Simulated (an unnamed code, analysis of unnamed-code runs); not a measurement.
# Na2WO4 (Fd-3m):V_Na, thermodynamic levels from a 56-atom cell

Aim: at which Fermi levels does V_Na in Na2WO4 (Fd-3m) change its charge? The model is a cell of 56 host atoms with 1 Na taken out.

Program: the unnamed code. Level of theory: place-levels on PBEsol runs: charge-transition levels and formation energies with image-charge correction and potential alignment at the atomic sites. Results are calculated unless marked as measured.

### 1. Starting point

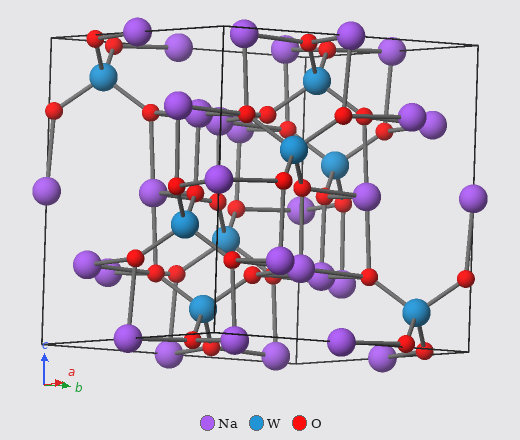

The starting structure, seen slightly off an axis (sodium purple, tungsten blue, oxygen red). Some periodic images of atoms are drawn too.

The cell holds 55 atoms: 15 Na, 8 W and 32 O. Cell: a = 9.109 Å, b = 9.109 Å, c = 9.109 Å, α = 90.0°, β = 90.0°, γ = 90.0°. It derives from Na2WO4 (space group Fd-3m). Nearest the centre at fractional (0.875, 0.375, 0.625): O46 at 2.39 Å, O38 at 2.39 Å, O27 at 2.39 Å, O42 at 2.39 Å, O54 at 2.39 Å, O28 at 2.39 Å, Na3 at 3.22 Å, Na14 at 3.22 Å.

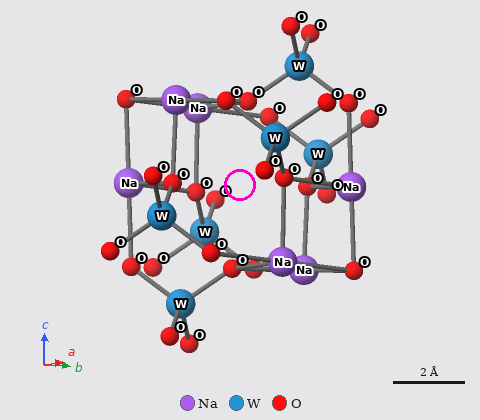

The atoms within 5 Å of the centre. A ring marks the centre wherever it is empty.

The host's dielectric constants go in as inputs: 2.87 for the electrons alone, 6.09 with the ions, from a response run on this crystal (DFPT, PBEsol) at that run's own cell.

The cell's shortest repeat is 9.1 Å.

### 2. The runs of each charge state

Levels follow from differences of total energies between charge states, each relaxed by itself.

Random displacements of about 0.05 Å break the site symmetry at the start, so that the relaxation can reach a distorted minimum if there is one. Forces are taken at the zone centre alone. The cell holds 1 electron more than the neutral one, with a uniform background that keeps it neutral on the whole.

The sampling was tested on the host first: at the k-points planned (1x1x1 Gamma-centred) its energy lies 0.003 eV an atom from the dense-mesh value, under the bound of 0.02 eV set for this test; that bounds the host's error, not the defect's.

One state's input; the others differ in charge, spin, start and seed, and in occupations where the table says so.

The input, qm1.relax_smeared/input.yaml:

```yaml
crystal:
  lattice:
    - [9.1091061, 0.0, 0.0]
    - [0.0, 9.1091061, 0.0]
    - [0.0, 0.0, 9.1091061]
  atoms:
    - { symbol: Na, position: [0.125, 0.375, 0.375] }
    - { symbol: Na, position: [0.125, 0.875, 0.875] }
    - { symbol: Na, position: [0.625, 0.375, 0.875] }
    - { symbol: Na, position: [0.625, 0.875, 0.375] }
[... 3 atom lines left out ...]
    - { symbol: Na, position: [0.875, 0.625, 0.375] }
    - { symbol: Na, position: [0.375, 0.375, 0.125] }
[... 4 atom lines left out ...]
    - { symbol: Na, position: [0.125, 0.625, 0.625] }
    - { symbol: Na, position: [0.625, 0.125, 0.625] }
[... 1 atom line left out ...]
    - { symbol: W, position: [0.25, 0.25, 0.75] }
[... 1 atom line left out ...]
    - { symbol: W, position: [0.75, 0.25, 0.25] }
    - { symbol: W, position: [0.75, 0.75, 0.75] }
    - { symbol: W, position: [0.0, 0.0, 0.5] }
    - { symbol: W, position: [0.0, 0.5, 0.0] }
[... 1 atom line left out ...]
    - { symbol: W, position: [0.5, 0.5, 0.5] }
[... 3 atom lines left out ...]
    - { symbol: O, position: [0.86328797, 0.63671203, 0.63671203] }
    - { symbol: O, position: [0.13671203, 0.36328797, 0.63671203] }
[... 5 atom lines left out ...]
    - { symbol: O, position: [0.63671203, 0.13671203, 0.36328797] }
[... 3 atom lines left out ...]
    - { symbol: O, position: [0.86328797, 0.36328797, 0.36328797] }
[... 3 atom lines left out ...]
    - { symbol: O, position: [0.88671203, 0.11328797, 0.61328797] }
[... 3 atom lines left out ...]
    - { symbol: O, position: [0.61328797, 0.38671203, 0.61328797] }
[... 1 atom line left out ...]
    - { symbol: O, position: [0.11328797, 0.11328797, 0.38671203] }
[... 5 atom lines left out ...]
    - { symbol: O, position: [0.88671203, 0.38671203, 0.88671203] }
    - { symbol: O, position: [0.88671203, 0.88671203, 0.38671203] }
  supercell: [1, 1, 1]
  defects: [{ vacancy: 10 }]
total_charge: -1
basis:
  ecutwfc: 420
  xc_grid: 2
hamiltonian:
  xc: pbesol
kpoints:
  mp_grid: { grid: [1, 1, 1] }
scf:
  occupations: { method: fermi_dirac, width: 0.01 }
  max_iter: 100
output:
  forces: true
  charged_corrections: { epsilon: 2.87, static_epsilon: 6.09 }
relax:
  f_tol: 0.01
  max_steps: 80
  random_displacement: { amplitude: 0.05, seed: 202 }
checkpoint:
  write: "../qm1.relax_smeared.run"
  compress: false
  write_wavefunctions: true
  write_every: 100000
```

Run with:

```bash
> dft run input.yaml --threads 4 --pin off --max-ram 7536MiB --backend cpu --events-out ev --progress --plain --runs-dir out
```

The run of this state that the levels use, under PBEsol:

The input, qm1.point/input.yaml:

```yaml
crystal:
  checkpoint: "../qm1.relax_smeared.run"
  host: checkpoint
total_charge: -1
basis:
  ecutwfc: 420
  xc_grid: 2
hamiltonian:
  xc: pbesol
kpoints:
  mp_grid: { grid: [1, 1, 1] }
scf:
  occupations: { method: fermi_dirac, width: 0.01 }
  max_iter: 100
output:
  forces: true
  eigenvalues: true
  charged_corrections:
    epsilon: 2.87
    static_epsilon: 6.09
    defect_position: [0.875, 0.375, 0.625]
  eigenstates: { localisation: true }
  populations: true
  band_densities: [{ bands: [v1, v1] }, { bands: [c1, c1] }]
  write_density: true
  write_potential: true
  volumetric_format: npy
checkpoint:
  read: "../qm1.relax_smeared.run"
  write: "../qm1.point.run"
  compress: false
  write_wavefunctions: false
  write_every: 100000
```

Relaxations under PBEsol at the zone centre alone; times on 4 threads of Arm Neoverse V1, shared host:

```
charge  moment (μB)  occupations    outcome  steps  largest displacement against the far atoms (Å)  time
    −1            0  fermi-dirac  converged      5                                            0.14  24 s
     0            1  fermi-dirac  converged      5                                            0.14  74 s
```

Single points under PBEsol at the zone centre alone; times on 4 threads of Arm Neoverse V1, shared host:

```csv
charge,moment (μB),occupations,outcome,time
−1,0,fermi-dirac,converged,4.4 s
0,1,fermi-dirac,converged,16 s
```

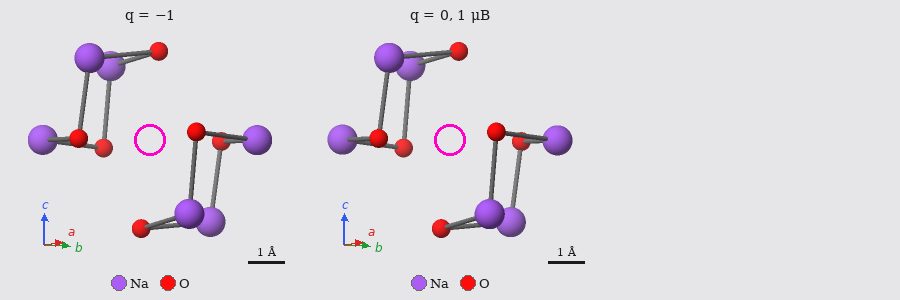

The structures near the centre after relaxation with PBEsol, by charge. A ring marks the centre wherever it is empty.

Distances (Å) from the ideal centre to the nearest atoms after relaxation with PBEsol:

```csv
charge,moment (μB),1.,2.,3.,4.,5.,6.
−1,0,O 2.51,O 2.52,O 2.52,O 2.52,O 2.52,O 2.53
0,1,O 2.51,O 2.51,O 2.52,O 2.52,O 2.52,O 2.52
```

### 3. Placing the levels, PBEsol

A charged cell interacts with its images and the background, and its potential has another zero than the host's. place-levels removes the first by a point-charge model, screened by the static dielectric constant since the ions have relaxed around the charge, and the second by comparing potentials at atoms far from the defect.

The host is a run of the defect-free crystal in the same cutoffs, grids and k-points, so that basis and sampling errors cancel in part in the differences. Its band edges come from a run of the primitive cell that searches the zone for them. Chemical potentials are energies per atom of Na (bcc), run with the same functional and cutoff.

The input, levels.point.yaml:

```yaml
host:
  run: host.point.run
  levels_from: { run: edges.point.run }
states: [qm1.point.run, q0_M1.point.run]
geometry_from:
  qm1.point.run: qm1.relax_smeared.run
  q0_M1.point.run: q0_M1.relax_smeared.run
  host.point.run: host.relax.run
chemical_potentials:
  Na:
    energy: -1475.868162
    dataset: "<sha256 of the dataset>"
epsilon: 2.87
static_epsilon: 6.09
vertical:
  - { from: qm1.point.run, to: qm1.point_neutral.run }
```

Run with:

```bash
> dft place-levels levels.point.yaml -- --threads 4 --pin off --max-ram 7536MiB
```

Numbers of over 12 decimals in the logs are rounded to 6 here.

The program printed:

```text
[... repeated set-up lines and file paths are left out, and long positions are rounded to six places ...]
(0/-1) 0.311 eV above the valence edge, 4.668 eV under the conduction edge
formation energy of charge 0: +5.012 eV with the Fermi level at the valence edge
formation energy of charge -1: +5.324 eV with the Fermi level at the valence edge
vertical -1 to 0: no energy, since no alignment is typed
  the change from vertical[0].from (qm1.point.run) to vertical[0].to (qm1.point_neutral.run): by its potential at epsilon 2.87 it stands at 0.876 0.374 0.624, with an rms radius of about 6.1 Å (3.5 3.5 3.5 Å across the planes of the cell's vectors); [...]
  edges by pbesol of host.levels_from (edges.point.run), its mesh sampled to repeats of 32.21 Å (the valence edge -0.005 eV and the conduction edge -0.003 eV from those of the host's own run), gap 4.979 eV; the host is sampled to repeats of 9.11 Å
  the defect's cells are sampled to repeats of 9.11 Å, like sampling
  charge 0: +0.000 eV for its dipole among its images, +0.000 omitted
  states[1] (q0_M1.point.run): levels filled in part (TS 0.016 eV): its energy is of no whole electron's
  charge -1: -122167.4781 eV with its correction of +0.486 eV, at epsilon 6.09, aligned at sites: -0.1178 eV, mean over 29 atomic sites at or beyond 4.55 Å from the defect at [0.8750, 0.3750, 0.6250], with -0.000000 for the charge's moments and without [...]
  of states[1] (q0_M1.point.run): its only k-point is the zone centre, where a defect's energies can be off by tenths of an eV or more: see "From the zone centre to a mesh" in the quickstart; stability_check_not_made; [...]
  of states[0] (qm1.point.run): it parts from the run at its places by a charge that spreads by about 3.5 Å along one vector (1.6 Å or more is wide), by its potential at epsilon 2.87, taken for that of held ions (one typed too small widens it), where the cell [...]
  of vertical[0].from (qm1.point.run): its only k-point is the zone centre, where a defect's energies can be off by tenths of an eV or more: see "From the zone centre to a mesh" in the quickstart; [...]
  vertical[0].to (qm1.point_neutral.run): levels filled in part (TS 0.017 eV): its energy is of no whole electron's
  of vertical[0].to (qm1.point_neutral.run): its only k-point is the zone centre, where a defect's energies can be off by tenths of an eV or more: see "From the zone centre to a mesh" in the quickstart; seeded_moment_not_kept; stability_check_not_made
```

The job ended after 0.23 s (4 threads of Arm Neoverse V1, shared host).

Levels between the charges placed, in eV above the valence top:

```
        gap (eV)  (0/−1)
PBEsol      4.98    0.31
```

Corrections by state:

```
charge  moment (μB)  image terms and alignment (eV)  band filling (eV)  ε used  over the lowest of its charge, as the program ranks them, band filling apart (eV)
     0          1.0                           0.000                  -       -                                                                              0.000
    −1          0.0                           0.486                  -    6.09                                                                              0.000
```

The charged structures listed were also run neutral, and place-levels reads from each pair, by the potential or the spins, how wide the charge is by which they differ; that can be the carrier of either run.

```
charge  rms radius (Å)  spread where it is widest against the cell (Å)  wide from (Å)  reading
    −1             6.1                                            3.50           1.58     wide
```

The neutral runs of these pairs need not share the spin of the lowest neutral state, and very wide values only mean spread over the cell.

From the program's caveats on the states, each cut to its opening words:

- charge 0 (1 μB), −1: its only k-point is the zone centre, where a defect's energies can be off by tenths of an eV or more
- charge 0 (1 μB): flagged: stability check not made
- charge −1: it parts from the run at its places by a charge that spreads by about 3.5 Å along one vector (1.6 Å or more is wide), by its potential at epsilon 2.87, taken [...]

Chemical potentials of the elements' reference phases, run alike. Formation energy by charge state (elemental references; gap 4.98 eV):

```csv
charge,at valence top (eV),at conduction bottom (eV),correction included (eV)
0,5.01,5.01,0.00
−1,5.32,0.34,0.49
```

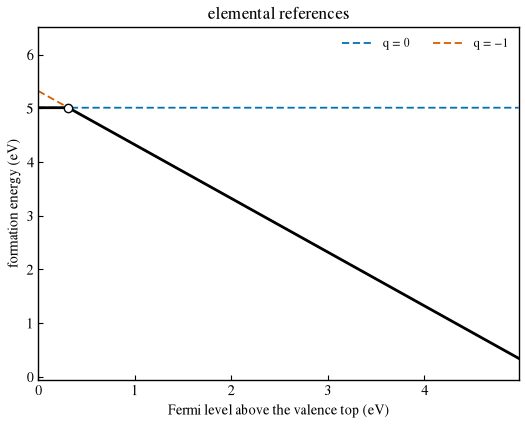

Formation energy against Fermi level; the thick line follows the lowest charge state and circles mark the transition levels.

### 4. Outcome

| Quantity | Value |
| --- | --- |
| gap of the host | 4.98 eV (PBEsol) |
| level (0/minus 1) | 0.31 eV above the valence top |
| lowest of the charges placed, just above the valence top (0.02 eV) | 0 |
| lowest of the charges placed, just below the conduction bottom (0.02 eV) | −1 |
| lowest formation energy at mid-gap of the charges run, elemental references | 2.83 eV |

**Reading.** Of the charges placed (−1 and 0), the lowest changes at 0.31 eV (0/−1) above the valence top, in a gap of 4.98 eV. (0/−1) lies nearer to a band edge than the share of the finite-size correction in it (0.49 eV), and that correction holds for a localised charge alone. Charges above 0 and below −1 were not placed, so these runs say nothing of levels that involve them. States placed: 0 at 1 μB; −1 at 0 μB. Other spin states or structures, where not listed, weren't placed. Limits: sampling at the zone centre alone can move energies of charged and open-shell states by tenths of an eV or more in cells of this size; PBEsol makes the gap too small and tends to spread out bound carriers; where a gas molecule sets a chemical potential or the host's formation energy, its binding is uncorrected; spin–orbit coupling, which can matter with heavy atoms, is left out.

[Logs are printed without paths, hosts, clocks, repeated set-up lines and the standing remarks that a program may print on its own settings, such as how far it seeks lower states.]

[Hosts, paths, dates, database ids (printed as entryN), source tags and the programs' standing remarks are cut or masked in the printed files.]

[Where a table of states has a column of steps, it counts the stored structures, which are thinned; the runs took as many ionic steps or more.]

[A defect's name tells the site on which it was built; relaxed atoms can leave that site.]

[For some hosts the program warned that the k-mesh of the response run may be too coarse for force constants and the static dielectric constant; such warnings are not shown here.]
